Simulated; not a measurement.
# KI (Pm-3m): from the cell to its phonons, part 3 of 3

Aim: the vibrations of KI (Pm-3m), their spectra, and whether the structure is stable.

DFT LDA, scalar-relativistic, plane waves, PAW; PAW set soft_1.

So far. Step 4 (Tight relaxation): The forces vanish by symmetry and the pressure is -0.010 GPa, within the tolerances set. The cell now holds 35.00 Å³/atom. Step 5 (Zone-centre response): Before it was imposed, the acoustic sum rule was missed by 1.0e-5 eV/Å² and the charge sum rule by 9.9e-4 e. Small misses are needed for a sound result but don't prove that mesh and cutoff are converged. The lowest optical mode is real, 88.1 cm⁻¹. The relaxed cell has a = 4.121 Å (conventional setting).

**6. Phonons on a q mesh**

Stability and thermal properties need the whole zone. Linear response on a 4×4×4 q mesh gives force constants as far as a supercell of that size would, and the tensors from the zone-centre run are typed in so that the long-range dipole term is interpolated apart.

input.yaml

```yaml
crystal:
  lattice:
    - [4.1212984288, 0.0, 0.0]
    - [0.0, 4.1212984288, 0.0]
    - [0.0, 0.0, 4.1212984288]
  atoms:
    - { symbol: K, position: [0.0, 0.0, 0.0] }
    - { symbol: I, position: [0.5, 0.5, 0.5] }
kpoints:
  mp_grid: { grid: [8, 8, 8] }
hamiltonian:
  xc: lda
  pseudopotentials: { kind: paw, paw: { folder: soft_1 }, xc_functional: pbe }
scf:
  occupations: { method: fixed }
output:
  eigenvalues: true
phonons:
  method: dfpt
  qmesh: [4, 4, 4]
  temperatures: { t_max: 1000, t_step: 50 }
  qpath:
    path:
      - [[0.0, 0.0, 0.0], [0.0, 0.5, 0.0], [0.5, 0.5, 0.0], [0.0, 0.0, 0.0], [0.5, 0.5, 0.5], [0.0, 0.5, 0.0]]
      - [[0.5, 0.5, 0.5], [0.5, 0.5, 0.0]]
    npoints: 10
  non_analytic_term:
    high_frequency_dielectric_tensor: [[3.5753, 0.0, 0.0], [0.0, 3.5753, 0.0], [0.0, 0.0, 3.5753]]
    born_effective_charges:
      - { species: K, tensor: [[1.2254, 0.0, 0.0], [0.0, 1.2254, 0.0], [0.0, 0.0, 1.2254]] }
      - { species: I, tensor: [[-1.2254, 0.0, 0.0], [0.0, -1.2254, 0.0], [0.0, 0.0, -1.2254]] }
    source: "zone-centre run at this cell"
```

Started as:

```bash
$ dft run input.yaml --threads 4 --pin off --max-ram 10240MiB --backend cpu --events-out ev --progress --plain --runs-dir out
```

Numbers of over 12 decimals in the logs are rounded to 6 here.

Log:

```text
[...]
Crystal: 2 atoms, lattice volume = 70.001 Å³
Basis set: ecut = 420 eV, 1357 PW (Γ), exchange–correlation on 60×60×60 points (8 copies of the dense FFT grid, shifted against one another)
Bands: 17, of which v1, the nominal top of the filled ones, is band 13 counted from 1 (12 counted from 0)
Symmetry: 48 space group operations
k-points: 35 of 512
[...]
SCF iter   1: F=—  HF=-8856.382678 eV  |F-HF|=—  |Δ(HF+E_count)|=         —  Δρ=4.63e-2  dr2=3.00e0  ethr=3.10e-3  ⟨swp⟩=4.2  Hψ=2695  notcnv=0  defer=51
[...]
SCF iter   9: F=-8855.113114 eV  HF=-8855.113114 eV  |F-HF|=1.27e-11  |Δ(HF+E_count)|=  4.35e-10  Δρ=1.23e-7  dr2=8.65e-12  ethr=1.00e-12  ⟨swp⟩=10.9  Hψ=4815  notcnv=0
SCF 1 converged in 9 iterations: F = -8855.113114 eV  dr2 = 8.65e-12
[...]
NSCF: frozen V_eff on 35 k-points
[...]
DFPT response loops at q = (0, 0, 0) (fractional): preconditioner auto → none (the input reference at scf.mixing.eps_inf says where Resta's filter doesn't serve); β = 0.50; Broyden in place of MSR1
[...]
SCF converged after 9 iterations
Free energy (F): -8855.113114 eV
[...]
Internal energy: -8855.113114 eV  (E = F + TS)
E sigma→0 (E₀):  -8855.113114 eV
Fermi energy:    4.893674 eV
[...]
--- Band table (eV; the first three rows and the last of 35) ---
  k-point 0: bands = [... 9 lower, -6.7266, 4.4536, 4.4536, 4.4536, 8.2159, 9.1788, 9.1788, 13.2545]
  k-point 1: bands = [... 9 lower, -6.6380, 3.9361, 4.4615, 4.4615, 8.6138, 9.2998, 9.6808, 13.1931]
  k-point 2: bands = [... 9 lower, -6.4459, 3.0228, 4.4802, 4.4802, 9.2894, 9.6569, 10.9225, 13.1282]
  k-point 34: bands = [... 9 lower, -6.0075, 2.8036, 2.8036, 2.8036, 10.3878, 10.3878, 10.3878, 13.9785]
--- Phonons (Γ-DFPT): 2 representative perturbations + reference (Σ response iterations 6) ---
  ASR residual: 1.186e-5 → 0.000e0 eV/Å²; symmetrization residual: 4.855e-6 eV/Å²
  ASR residual per site (eV/Å²): 3.63e-6 1.19e-5
  Γ frequencies (cm⁻¹): 0.00 0.00 0.00 88.12 88.12 88.12
--- Phonons (arbitrary-q DFPT): 10 irreducible q on the 4×4×4 mesh ---
  q = [0.0000, 0.0000, 0.0000] (star 1, of the zone-centre solve; hermiticity 1.14e-5, symmetrization 1.06e-10): 0.00 0.00 0.00 88.12 88.12 88.12
  q = [0.0000, 0.0000, 0.2500] (star 6, 4 solved perturbations in 640 linear systems a pass and spin channel, the states on 200 of 512 k-point pairs; hermiticity 2.11e-6, symmetrization 2.32e-11): 24.08 24.08 58.91 81.87 81.87 135.44
[...]
q = [0.0000, 0.2500, -0.5000] (star 12, 6 solved perturbations on 200 of 512 k-point pairs; hermiticity 1.53e-6, symmetrization 6.17e-13): 33.60 61.03 70.40 71.41 95.77 117.77
[...]
sum rule: each row above includes the acoustic sum rule's correction from the zone centre's row sums; it moved no ω² by more than (0.16 cm⁻¹)²
  mesh force constants: q→R imaginary residual 1.56e-18; ASR residual 1.186e-5 → 0.000e0 eV/Å²; symmetrization residual 4.441e-16 eV/Å²
  interpolated dispersion: 63 rows × 6 modes
  density of states and harmonic sums: on the 16×16×16 q-mesh, interpolated from the force constants of a 4×4×4 supercell (with the dipole–dipole term of supplied tensors)
  largest difference from the sums on the solved wave vectors: F 1.17e-2 eV, S 1.57e-5 and C_V 3.97e-6 eV/K
  zero-point energy: 0.028164 eV/cell   skipped modes (ω ≤ 0): 3   left out of the sums: 1.22e-4 of the cell's modes: C_V's classical limit lies that fraction below 3 k_B per atom; for a crystal, a wire or a layer, F and S can be off by more, and a phonons.interpolated_qmesh denser along its periods is the remedy for the sampling
```

The job ended after 2.7 min (4 threads of Arm Neoverse V1, shared host; peak memory 1.2 GiB).

This step gave:

```
sum-rule residual before enforcement                    : 1.19e-5 eV/Å²
lowest frequency on the path                            : 0 cm⁻¹
highest frequency on the path or at a solved wavevector : 137.5 cm⁻¹
mean frequency                                          : 75.7 cm⁻¹
Debye temperature (second moment)                       : 149 K
logarithmic mean frequency                              : 70.4 cm⁻¹
lowest mode on the q mesh (acoustic modes at Γ apart)   : 24.08 cm⁻¹
zero-point energy per atom                              : 14.08 meV
heat capacity at 300 K                                  : 24.64 J/(mol atoms K)
vibrational entropy at 300 K                            : 52.19 J/(mol atoms K)
```

Frequencies (cm⁻¹) solved at each irreducible wavevector; negative means imaginary. Frequencies by wavevector, by row:

```csv
q in reciprocal lattice units,star,mode 1,mode 2,mode 3,mode 4,mode 5,mode 6
0 0 0,1,0,0,0,88.1,88.1,88.1
0 0 0.25,6,24.1,24.1,58.9,81.9,81.9,135.4
0 0 -0.5,3,37.9,37.9,73.1,73.1,81.9,137.5
0 0.25 0.25,12,28.6,50.3,66.7,77.2,98.8,113.9
0 0.25 -0.5,12,33.6,61,70.4,71.4,95.8,117.8
0 -0.5 -0.5,3,28.1,65.7,65.7,69.7,108.4,108.4
0.25 0.25 0.25,8,54.5,54.5,66.9,94.2,94.2,101.4
0.25 0.25 -0.5,12,58.9,59.5,68.7,88.5,94.4,109.4
0.25 -0.5 -0.5,6,57.5,68.7,68.7,88,105.4,105.4
-0.5 -0.5 -0.5,1,71.6,71.6,71.6,102.4,102.4,102.4
```

Interpolated from a 4×4×4 q mesh, with the LO-TO term (at Γ the limit along the path; where Γ stands inside the path, tables give the limit on arrival). The phonon branches at the labelled points (cm⁻¹):

```csv
point,branch 1,branch 2,branch 3,branch 4,branch 5,branch 6
Γ,0,0,0,88,88,133
X,38,38,73,73,82,138
M,28,66,66,70,108,108
Γ,0,0,0,88,88,133
R,72,72,72,102,102,102
X,38,38,73,73,82,138
jump to R,72,72,72,102,102,102
M,28,66,66,70,108,108
```

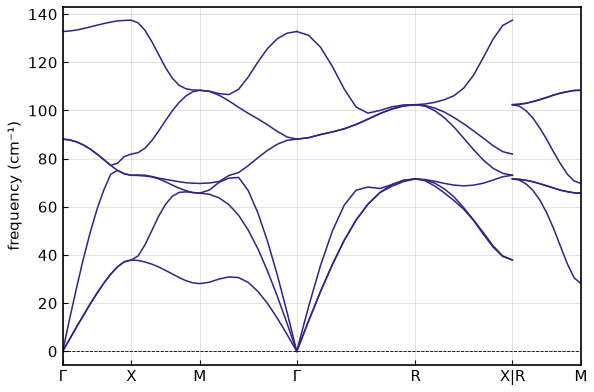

Phonon branches along the path.

The phonon density of states has structure finer than the step of the table below, so its rows give means over 10 cm⁻¹, whole bins alone (the curve runs from 1 to 137 cm⁻¹). Peaks (cm⁻¹: height): 69.0: 0.225.

Tetrahedra on a 16×16×16 mesh, mean over bins of 2 cm-1. Interpolated from a 4×4×4 q mesh. Phonon density of states against wavenumber; means over each step:

```csv
wavenumber (cm⁻¹),phonon density of states (1/cm⁻¹/cell)
10,0.00146
20,0.00754
30,0.0336
40,0.0490
50,0.0434
60,0.0577
70,0.125
80,0.0602
90,0.0632
100,0.0663
110,0.0509
120,0.0223
130,0.0177
```

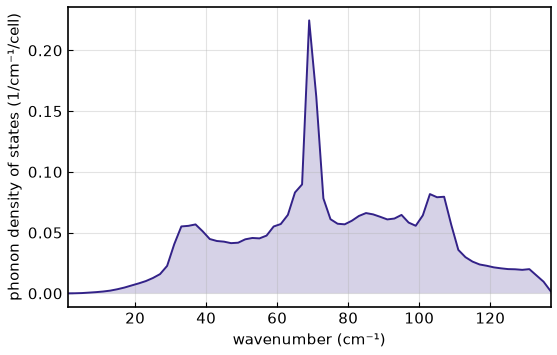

Phonon density of states against wavenumber.

The partial phonon density of states has structure finer than the step of the table below, so its rows give means over 10 cm⁻¹, whole bins alone (the curve runs from -10 to 152 cm⁻¹). Peaks (cm⁻¹: height): I 35.7: 0.0540, 46.9: 0.0501, 57.1: 0.0589, 69.3: 0.131; K 87.6: 0.0571, 104.8: 0.0724.

Phonopy on the run's constants, 13x13x13 mesh, Gaussian sigma 2.0 cm-1. Interpolated from a 4×4×4 q mesh. Table of partial phonon density of states by wavenumber; means over each step; values in 1/cm⁻¹/cell:

```csv
wavenumber (cm⁻¹),I,K
0,1.5e-4,4.5e-5
10,0.00124,3.5e-4
20,0.00670,0.00166
30,0.0303,0.00333
40,0.0430,0.00370
50,0.0381,0.00343
60,0.0555,0.00558
70,0.0879,0.0366
80,0.0109,0.0497
90,0.0117,0.0514
100,0.00796,0.0587
110,0.00373,0.0471
120,0.00134,0.0206
130,0.00152,0.0157
140,1.3e-4,0.00223
```

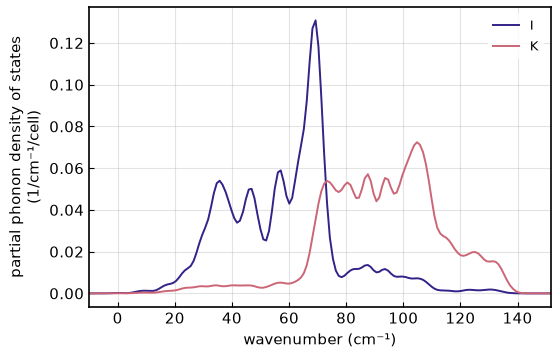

Partial phonon density of states against wavenumber.

Second derivatives of the energy by pair, one row for each kind of neighbour of each atom listed. Each entry sums the pair over the periodic images of the supercell that the q mesh stands for, and in a polar crystal it holds the long-range dipole part too. Force constants by pair, by row:

```csv
atom,neighbour,distance (Å),third of the trace (eV/Å²),along the pair's line (eV/Å²)
K1,itself,0,1.293,–
K1,I,3.569,-0.1408,-0.2741
K1,K,4.121,-0.0145,-0.2431
K1,K,5.828,-4.00e-4,-0.0602
K1,I,6.834,0.004,0.0418
K1,K,7.138,-0.0188,-0.0557
I2,itself,0,1.786,–
I2,K,3.569,-0.1408,-0.2741
I2,I,4.121,-0.1066,-0.5127
I2,I,5.828,4.00e-4,-0.0397
I2,K,6.834,0.004,0.0418
I2,I,7.138,-0.0065,-0.0327
```

Harmonic thermodynamic functions per atom, from the density of states. Interpolated from a 4×4×4 q mesh. Thermodynamic functions, by row:

```csv
T (K),F_vib (meV/atom),S (J/mol-atom/K),C_V (J/mol-atom/K)
0,14.08,0,0
50,11.83,12.04,16.91
100,1.73,25.96,22.41
200,-34.48,42.26,24.26
300,-83.76,52.19,24.64
400,-141.7,59.29,24.77
500,-206.1,64.83,24.83
600,-275.7,69.36,24.86
700,-349.7,73.19,24.88
800,-427.3,76.52,24.9
900,-508.1,79.45,24.91
1000,-591.9,82.07,24.91
```

Harmonic mean-square displacement, third of the trace. Interpolated from a 4×4×4 q mesh. Mean square displacements, by row:

```csv
T (K),K1 U_eq (Å²),I2 U_eq (Å²)
0,0.00505,0.0026
100,0.01104,0.009
300,0.03045,0.02616
600,0.06038,0.05216
```

Symmetry leaves 10 wavevectors to solve. The lowest mode among them, the acoustic zeros apart, lies at q = (0, 0, 0.25) and is real, 24.1 cm⁻¹.

**7. Isotope substitution**

An isotope changes the mass and not the force constants, so no new electronic calculation is needed; the shifts show which modes move this element.

The same force constants with the mass of K changed from 39.098 to 40.962 u (phonopy, no LO-TO term). Both lists are sorted by frequency; levels can cross, so a row need not hold one and the same mode. Modes under 3 cm⁻¹ are left out. Isotope shifts, by row:

```csv
q,rank,natural mass (cm⁻¹),changed mass (cm⁻¹)
0 0 0,4,88.12,86.57
0 0 0,5,88.12,86.57
0 0 0,6,88.12,86.57
0 0 0.25,1,24.08,23.98
0 0 0.25,2,24.08,23.98
0 0 0.25,3,58.91,58.72
0 0 0.25,4,81.87,80.32
0 0 0.25,5,81.87,80.32
0 0 0.25,6,135.4,132.8
0 0 -0.5,1,37.88,37.88
0 0 -0.5,2,37.88,37.88
0 0 -0.5,3,73.12,71.44
0 0 -0.5,4,73.12,71.44
0 0 -0.5,5,81.86,81.86
0 0 -0.5,6,137.5,134.3
0 0.25 0.25,1,28.56,28.48
0 0.25 0.25,2,50.32,50.08
0 0.25 0.25,3,66.67,66.56
0 0.25 0.25,4,77.15,75.58
0 0.25 0.25,5,98.82,97.02
0 0.25 0.25,6,113.9,111.5
```

A mode of this element alone would shift by -2.30 %. The highest zone-centre frequency without the field goes from 88.1 to 86.6 cm⁻¹ (-1.8 %). The product of the frequency ratios over all optical modes at Γ is 0.948; the product rule, (m/m′)^(3k/2) (M′/M)^(3/2) with k = 1 such atoms and M the mass of the cell, gives 0.948.

**8. What came out**

| Property | Result |
| --- | --- |
| space group after relaxation (within 0.01 Å) | Pm-3m |
| volume per atom | 35.0 Å³ |
| gap on the k-mesh | 3.32 eV |
| highest optical mode at the zone centre (no LO-TO term) | 88.1 cm⁻¹ |
| top of the zone-centre spectrum with the field | 133 cm⁻¹ |
| lowest optical zone-centre mode | 88.1 cm⁻¹ |
| mean high-frequency dielectric constant | 3.58 |
| mean static dielectric constant | 8.12 |
| largest Born charge (third of the trace) | 1.23 e |
| lowest mode on the q mesh (acoustic modes at Γ apart) | 24.1 cm⁻¹ |
| highest frequency on the path or at a solved wavevector | 138 cm⁻¹ |
| zero-point energy per atom | 14.1 meV |
| heat capacity at 300 K | 24.6 J/(mol atoms K) |
| vibrational entropy at 300 K | 52.2 J/(mol atoms K) |
| Debye temperature (second moment) | 149 K |
| imaginary modes on the 4×4×4 q mesh | none |

The structure is a minimum as far as tested: no mode is imaginary at the 10 irreducible wavevectors of the 4×4×4 mesh, and the softest away from the acoustic zeros lies at 24 cm⁻¹. Without the field, the optical modes at Γ form one degenerate level at 88 cm⁻¹. The highest mode in this list at Γ, 88.1 cm⁻¹, is mostly motion of K (76 % of the kinetic energy). With the macroscopic field of the longitudinal modes the top of the zone-centre spectrum lies at 133 cm⁻¹, against 88 cm⁻¹ without it. Lattice motion raises the mean dielectric constant from 3.575 to 8.123. The strongest infrared line is at 88 cm⁻¹. No mode is Raman active to first order. Spin-orbit coupling is left out, which can matter for the heavy elements here. The PAW files were made for PBE and serve the other functionals too. These are harmonic frequencies at zero temperature: anharmonic shifts, linewidths and thermal expansion are left out.

[Logs are printed without paths, hosts, clocks, repeated set-up lines and the standing remarks that a program may print on its own settings, such as how far it seeks lower states.]

[Hosts, paths, dates, database ids (printed as entryN), source tags and the programs' standing remarks are cut or masked in the printed files.]
